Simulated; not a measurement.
# MgTi₂S₄ bilayer: density of states by element and shell

MgTi₂S₄ bilayer, a = 3.505 Å in the plane. Computed with LDA (a plane-wave cutoff of 420 eV and 12 × 12 × 1 k-points). The curves are smoothed (Gaussian, σ = 0.1 eV). Zero is the Fermi level.

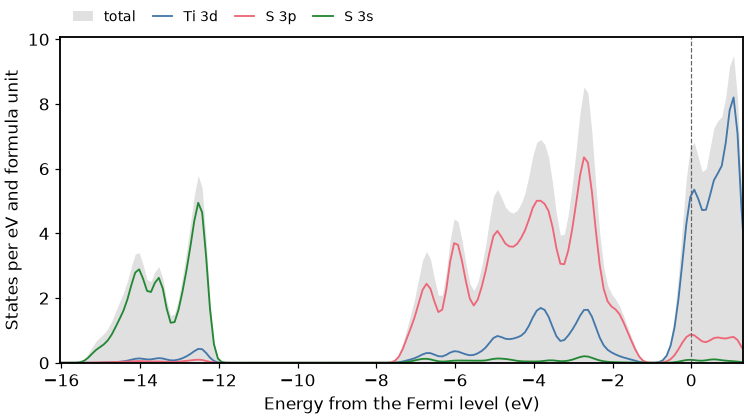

At the Fermi level the density of states is 7.2 states per eV and formula unit, mostly Ti 3d (77 %) with S 3p (13 %). The tallest filled peak in the plot stands near −2.7 eV and is mainly S 3p (75 %) with Ti 3d (19 %).

Cost of the run (SCF, states at listed k-points and DOS, LDA, MgTi2S4, 14 atoms, k-mesh 12×12×1, cutoff 420 eV): 2.1 min of wall time on 4 threads of Arm Neoverse V1, shared host.
